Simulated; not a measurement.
# Sc on the Ge site in Ge₃N₄: how the atoms around it move

Sc on the Ge site in Ge₃N₄, a crystal with space group P6₃/m: charge state −1, in a supercell of 56 atoms. The atoms were relaxed with PBEsol.

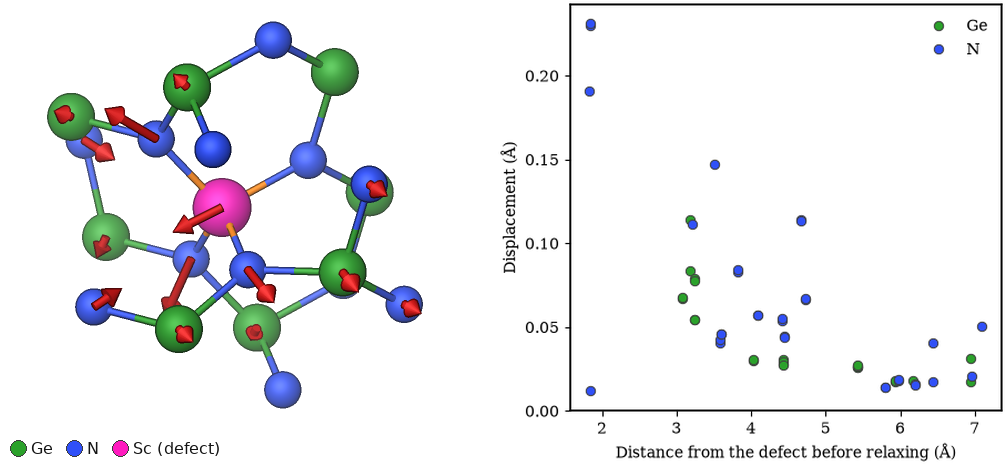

Left: the surroundings of the defect before relaxing, with arrows 6 times as long as the displacements. Right: how far each other atom moves.

The nearest neighbours of the Sc atom are four N. Their distance from it grows from 1.84 to 2.01 Å on average. Sc itself leaves the site's centre by 0.17 Å. The largest displacement of another atom is 0.23 Å; beyond 4.0 Å, half the shortest distance between a defect and its periodic image, no atom moves by more than 0.12 Å.

The run (relaxation of atoms, PBEsol, ScGe23N32, 56 atoms, charge -1, k-mesh 1×1×1, cutoff 420 eV) took 65 s on 4 threads of Arm Neoverse V1, shared host.
